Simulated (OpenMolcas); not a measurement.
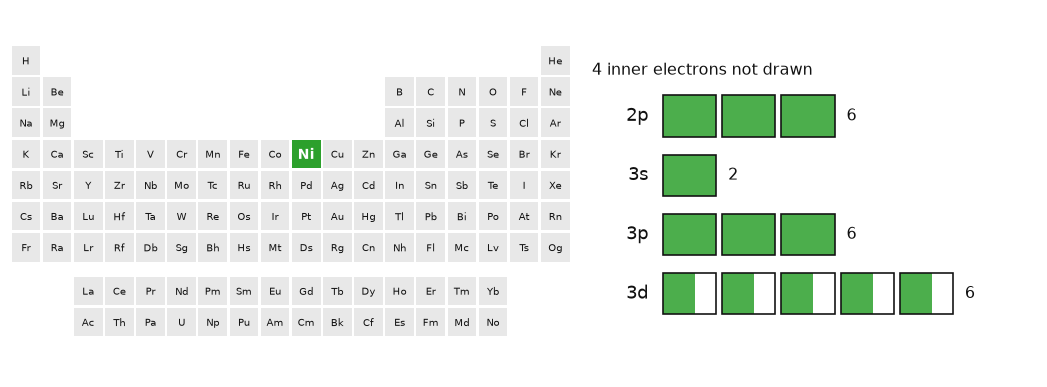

Left, the place of nickel in the periodic table; right, the outer shells of the leading configuration of the lowest level: a box for each of the 2l + 1 orbitals, shaded by the share of the shell that is filled, with the electron count at the right.

**Multiconfigurational calculation for Ni⁴⁺ (part 1 of 2)**

- system: Ni⁴⁺, among 8 point charges of −1.6 e at 1.95 Å, cube (Oh), whose field is part of the energies.
- method: state-averaged CASSCF, active space 6 electrons in the shell 3d, basis ANO-RCC-VDZP, DKH2 scalar Hamiltonian, spin-orbit coupling by RASSI with atomic mean-field integrals (OpenMolcas)

Input:
```
&GATEWAY
Coord
1

Ni 0.0 0.0 0.0
Basis=ANO-RCC-VDZP
Group=XYZ
NoMove
AngMom=0.0 0.0 0.0
AMFI
XField
4 Angstrom 0
1.125833 1.125833 1.125833 -1.600000
1.125833 1.125833 -1.125833 -1.600000
1.125833 -1.125833 1.125833 -1.600000
1.125833 -1.125833 -1.125833 -1.600000
&SEWARD
&RASSCF
FileOrb=start.orb
Symmetry=1
Spin=5
nActEl=6 0 0
Inactive=3 6
Ras2=5 0
CIRoot=5 5 1
SDav=5
CIMx=300
Iter=120 100
PrWF=0.3
OrbListing=Nothing
MaxOrb=0
>>> COPY $Project.JobIph JOB001
&RASSCF
FileOrb=start.orb
Symmetry=1
Spin=3
nActEl=6 0 0
Inactive=3 6
Ras2=5 0
CIRoot=45 45 1
SDav=45
CIMx=300
Iter=120 100
PrWF=0.3
OrbListing=Nothing
MaxOrb=0
>>> COPY $Project.JobIph JOB002
&RASSCF
FileOrb=start.orb
Symmetry=1
Spin=1
nActEl=6 0 0
Inactive=3 6
Ras2=5 0
CIRoot=50 50 1
SDav=50
CIMx=300
Iter=120 100
PrWF=0.3
OrbListing=Nothing
MaxOrb=0
>>> COPY $Project.JobIph JOB003
&RASSI
NrOfJobIphs=3 5 45 50
1 2 3 4 5
1 2 3 4 5 6 7 8 9 10 11 12 13 14 15 16 17 18 19 20 21 22 23 24 25 26 27
28 29 30 31 32 33 34 35 36 37 38 39 40 41 42 43 44 45
1 2 3 4 5 6 7 8 9 10 11 12 13 14 15 16 17 18 19 20 21 22 23 24 25 26 27
28 29 30 31 32 33 34 35 36 37 38 39 40 41 42 43 44 45 46 47 48 49 50
IphNames
JOB001
JOB002
JOB003
EJob
SpinOrbit
DIPRint=1.0
SOCoupling=1000.0
Subsets=2
Property=9
'ANGMOM' 1 'ANGMOM' 2 'ANGMOM' 3 'MLTPL  1' 1 'MLTPL  1' 2 'MLTPL  1' 3
'AMFI' 1 'AMFI' 2 'AMFI' 3
SOProperty=3
'ANGMOM' 1 'ANGMOM' 2 'ANGMOM' 3
```

The file start.orb holds starting orbitals from an earlier step. A driver script formed the levels outside the program, from RASSI's spin-orbit matrix and the active-space energies, averaged over the components of each term or state.

Hardware: 1 thread of Arm Neoverse V1, 24 GiB of memory available, shared host.

Launched with:
```bash
OMP_NUM_THREADS=1 MOLCAS_MEM=1689 MOLCAS_PROJECT=a pymolcas a.inp > a.log  # once for each step of the input, in one work folder
```

The program's output (extracts):
```
--- SEWARD ---
Basis set label: NI.ANO-RCC...5S4P2D1F.

      Electronic valence basis set:
      ------------------
      Associated Effective Charge  28.000000 au
      Associated Actual Charge     28.000000 au
      Nuclear Model: Point charge

      Shell  nPrim  nBasis  Cartesian Spherical Contaminant
         s      21       5        X
         p      15       4        X
         d      10       2                 X
         f       6       1                 X
                  Relativistic Douglas-Kroll-Hess integrals:
                    - DKH order of Hamiltonian: 2
                    - DKH order of Properties : 0
                  Atomic mean-field integrals
--- RASSCF ---
Wave function specifications:
      -----------------------------

      Number of closed shell electrons          18
      Number of electrons in active shells       6
      Max number of holes in RAS1 space          0
      Max nr of electrons in RAS3 space          0
      Number of inactive orbitals                9
      Number of active orbitals                  5
      Number of secondary orbitals              20
      Spin quantum number                      2.0
      State symmetry                             1
Orbital specifications:
      -----------------------

      Symmetry species                           1   2
                                                ag  au
      Frozen orbitals                            0   0
      Inactive orbitals                          3   6
      Active orbitals                            5   0
      RAS1 orbitals                              0   0
      RAS2 orbitals                              5   0
      RAS3 orbitals                              0   0
      Secondary orbitals                         7  13
      Deleted orbitals                           0   0
      Number of basis functions                 15  19
      Number of CSFs                             5
      Number of root(s) required                 5
      Iter CI   SX   CI       RASSCF       Energy    max ROT     max BLB   max BLB  Level Ln srch  Step   QN
          iter iter root      energy       change     param      element    value   shift minimum  type update
 Nr of preliminary CI iterations:   1
      Total energies have been shifted. Add                -1000.00 au
        1   1    5    0  -528.00919099    0.00E+00  -2.07E-01*   4  11 1  8.59E-01*  0.00   0.00    SX    NO
        2   1    5    0  -528.84960016   -8.40E-01*  3.96E-02    5  11 2  4.08E-01*  0.00   0.00    SX    NO
        3   1    5    0  -528.88583562   -3.62E-02* -3.33E-02    4  10 2 -9.94E-02*  0.00   0.00    SX    NO
        4   1    5    0  -528.89332724   -7.49E-03* -1.81E-02    6  12 2  7.54E-02*  0.00   0.00    SX    NO
        5   1    5    0  -528.89563678   -2.31E-03* -6.69E-03    5  11 2 -4.21E-02*  0.00   0.63    QN   YES
        6   1    4    0  -528.89693945   -1.30E-03* -3.10E-04    4  10 2 -1.20E-03*  0.00   1.04    QN   YES
        7   1    3    0  -528.89694143   -1.98E-06*  4.13E-06    6  12 2  5.72E-05   0.00   1.00    QN   YES
        8   1    3    0  -528.89694143   -1.31E-09  -6.35E-07    6  12 2  6.95E-06   0.00   1.15    QN   YES
      Convergence after  8 iterations
        9   1    3    0  -528.89694143   -2.09E-11  -6.35E-07    3   9 1 -2.07E-08   0.00   1.15    QN   YES
      Natural orbitals and occupation numbers for root  1
      sym 1:   1.000000   1.000000   2.000000   1.000000   1.000000
      Natural orbitals and occupation numbers for root  2
      sym 1:   2.000000   1.000000   1.000000   1.000000   1.000000
      Natural orbitals and occupation numbers for root  3
      sym 1:   1.000000   2.000000   1.000000   1.000000   1.000000
::    RASSCF root number  1 Total energy:  -1528.90216613
::    RASSCF root number  2 Total energy:  -1528.90216613
::    RASSCF root number  3 Total energy:  -1528.89345829
::    RASSCF root number  4 Total energy:  -1528.89345829
::    RASSCF root number  5 Total energy:  -1528.89345829
--- RASSCF ---
Wave function specifications:
      -----------------------------

      Number of closed shell electrons          18
      Number of electrons in active shells       6
      Max number of holes in RAS1 space          0
      Max nr of electrons in RAS3 space          0
      Number of inactive orbitals                9
      Number of active orbitals                  5
      Number of secondary orbitals              20
      Spin quantum number                      1.0
      State symmetry                             1
Orbital specifications:
      -----------------------

      Symmetry species                           1   2
                                                ag  au
      Frozen orbitals                            0   0
      Inactive orbitals                          3   6
      Active orbitals                            5   0
      RAS1 orbitals                              0   0
      RAS2 orbitals                              5   0
      RAS3 orbitals                              0   0
      Secondary orbitals                         7  13
      Deleted orbitals                           0   0
      Number of basis functions                 15  19
      Number of CSFs                            45
      Number of root(s) required                45
      Iter CI   SX   CI       RASSCF       Energy    max ROT     max BLB   max BLB  Level Ln srch  Step   QN
          iter iter root      energy       change     param      element    value   shift minimum  type update
 Nr of preliminary CI iterations:   1
      Total energies have been shifted. Add                -1000.00 au
        1   1    3    0  -528.69348651    0.00E+00  -9.16E-03    7  14 1 -2.39E-02*  0.00   0.00    SX    NO
        2   1    4    0  -528.69412207   -6.36E-04* -3.74E-03    6  12 2 -1.89E-02*  0.00   0.00    SX    NO
        3   1    4    0  -528.69424103   -1.19E-04* -2.47E-03    6  12 2  9.02E-03*  0.00   0.00    SX    NO
        4   1    4    0  -528.69428161   -4.06E-05* -1.45E-03    6  12 2 -5.70E-03*  0.00   0.00    SX    NO
        5   1    4    0  -528.69429624   -1.46E-05* -5.45E-04    6  12 2  3.38E-03*  0.00   0.63    QN   YES
        6   1    3    0  -528.69430442   -8.18E-06*  1.17E-06    6  13 1 -4.53E-06   0.00   1.00    QN   YES
        7   1    2    0  -528.69430442   -2.93E-11   2.89E-08    6  12 2 -2.26E-07   0.00   1.01    QN   YES
      Convergence after  7 iterations
        8   1    2    0  -528.69430442    2.27E-13   2.89E-08    6  12 2 -3.15E-08   0.00   1.01    QN   YES
      Natural orbitals and occupation numbers for root  1
      sym 1:   1.012275   1.668593   1.648690   0.657751   1.012691
      Natural orbitals and occupation numbers for root  2
      sym 1:   1.013229   1.682427   1.634591   0.657896   1.011857
      Natural orbitals and occupation numbers for root  3
      sym 1:   0.658033   1.626460   1.690304   1.011578   1.013625
::    RASSCF root number  1 Total energy:  -1528.77050519
::    RASSCF root number  2 Total energy:  -1528.77050519
::    RASSCF root number  3 Total energy:  -1528.77050519
::    RASSCF root number  4 Total energy:  -1528.76819554
::    RASSCF root number  5 Total energy:  -1528.76819554
::    RASSCF root number  6 Total energy:  -1528.76342512
::    RASSCF root number  7 Total energy:  -1528.76342512
::    RASSCF root number  8 Total energy:  -1528.76342512
::    RASSCF root number  9 Total energy:  -1528.76187386
::    RASSCF root number 10 Total energy:  -1528.76187386
::    RASSCF root number 11 Total energy:  -1528.76187386
::    RASSCF root number 12 Total energy:  -1528.75148798
::    RASSCF root number 13 Total energy:  -1528.75148798
::    RASSCF root number 14 Total energy:  -1528.75148798
::    RASSCF root number 15 Total energy:  -1528.74785344
::    RASSCF root number 16 Total energy:  -1528.74516429
::    RASSCF root number 17 Total energy:  -1528.74516429
::    RASSCF root number 18 Total energy:  -1528.74516429
::    RASSCF root number 19 Total energy:  -1528.73990636
::    RASSCF root number 20 Total energy:  -1528.73990636
::    RASSCF root number 21 Total energy:  -1528.73990636
::    RASSCF root number 22 Total energy:  -1528.73453389
::    RASSCF root number 23 Total energy:  -1528.73124118
::    RASSCF root number 24 Total energy:  -1528.73124118
::    RASSCF root number 25 Total energy:  -1528.73124118
::    RASSCF root number 26 Total energy:  -1528.73075170
::    RASSCF root number 27 Total energy:  -1528.73075170
::    RASSCF root number 28 Total energy:  -1528.72571033
::    RASSCF root number 29 Total energy:  -1528.72571033
::    RASSCF root number 30 Total energy:  -1528.72571033
--- RASSCF ---
Wave function specifications:
      -----------------------------

      Number of closed shell electrons          18
      Number of electrons in active shells       6
      Max number of holes in RAS1 space          0
      Max nr of electrons in RAS3 space          0
      Number of inactive orbitals                9
      Number of active orbitals                  5
      Number of secondary orbitals              20
      Spin quantum number                      0.0
      State symmetry                             1
Orbital specifications:
      -----------------------

      Symmetry species                           1   2
                                                ag  au
      Frozen orbitals                            0   0
      Inactive orbitals                          3   6
      Active orbitals                            5   0
      RAS1 orbitals                              0   0
      RAS2 orbitals                              5   0
      RAS3 orbitals                              0   0
      Secondary orbitals                         7  13
      Deleted orbitals                           0   0
      Number of basis functions                 15  19
      Number of CSFs                            50
      Number of root(s) required                50
      Iter CI   SX   CI       RASSCF       Energy    max ROT     max BLB   max BLB  Level Ln srch  Step   QN
          iter iter root      energy       change     param      element    value   shift minimum  type update
 Nr of preliminary CI iterations:   1
      Total energies have been shifted. Add                -1000.00 au
        1   1    3    0  -528.59339505    0.00E+00  -4.14E-03    7  14 1 -1.12E-02*  0.00   0.00    SX    NO
        2   1    4    0  -528.59355395   -1.59E-04* -1.67E-03    6  12 2 -9.34E-03*  0.00   0.00    SX    NO
        3   1    4    0  -528.59358369   -2.97E-05*  1.10E-03    6  12 2  4.46E-03*  0.00   0.00    SX    NO
        4   1    4    0  -528.59359393   -1.02E-05* -6.51E-04    6  12 2 -2.82E-03*  0.00   0.00    SX    NO
        5   1    4    0  -528.59359762   -3.70E-06* -2.45E-04    6  12 2  1.68E-03*  0.00   0.62    QN   YES
        6   1    2    0  -528.59359971   -2.08E-06* -3.39E-07    7  14 1 -1.29E-06   0.00   1.00    QN   YES
        7   1    2    0  -528.59359971   -5.68E-12  -1.68E-08    6  12 2 -1.57E-07   0.00   1.01    QN   YES
      Convergence after  7 iterations
        8   1    2    0  -528.59359971    1.59E-12  -1.68E-08    6  12 2 -1.49E-08   0.00   1.01    QN   YES
      Natural orbitals and occupation numbers for root  1
      sym 1:   1.576039   1.721460   0.674010   0.997541   1.030950
      Natural orbitals and occupation numbers for root  2
      sym 1:   1.721460   1.576039   1.127657   0.804126   0.770717
      Natural orbitals and occupation numbers for root  3
      sym 1:   0.613125   1.826495   1.550474   1.118371   0.891535
::    RASSCF root number  1 Total energy:  -1528.70501282
::    RASSCF root number  2 Total energy:  -1528.70501282
::    RASSCF root number  3 Total energy:  -1528.70445811
::    RASSCF root number  4 Total energy:  -1528.70445811
::    RASSCF root number  5 Total energy:  -1528.70445811
::    RASSCF root number  6 Total energy:  -1528.70199391
::    RASSCF root number  7 Total energy:  -1528.69736869
::    RASSCF root number  8 Total energy:  -1528.69736869
::    RASSCF root number  9 Total energy:  -1528.69736869
::    RASSCF root number 10 Total energy:  -1528.69723324
::    RASSCF root number 11 Total energy:  -1528.69708207
::    RASSCF root number 12 Total energy:  -1528.69708207
::    RASSCF root number 13 Total energy:  -1528.69708207
::    RASSCF root number 14 Total energy:  -1528.69208957
::    RASSCF root number 15 Total energy:  -1528.69208957
::    RASSCF root number 16 Total energy:  -1528.69208957
::    RASSCF root number 17 Total energy:  -1528.68651805
::    RASSCF root number 18 Total energy:  -1528.68651805
::    RASSCF root number 19 Total energy:  -1528.68235321
::    RASSCF root number 20 Total energy:  -1528.68235321
::    RASSCF root number 21 Total energy:  -1528.68235321
::    RASSCF root number 22 Total energy:  -1528.67936796
::    RASSCF root number 23 Total energy:  -1528.65181247
::    RASSCF root number 24 Total energy:  -1528.64111282
::    RASSCF root number 25 Total energy:  -1528.64111282
::    RASSCF root number 26 Total energy:  -1528.63319721
::    RASSCF root number 27 Total energy:  -1528.63319721
::    RASSCF root number 28 Total energy:  -1528.63319721
::    RASSCF root number 29 Total energy:  -1528.59594623
::    RASSCF root number 30 Total energy:  -1528.59594623
```

(Continued in part 2.) Outcome of the run: converged.

Run time: the OpenMolcas run behind this took 22 s of wall time on one thread of Arm Neoverse V1. The machine was shared with other jobs, which can slow a run.
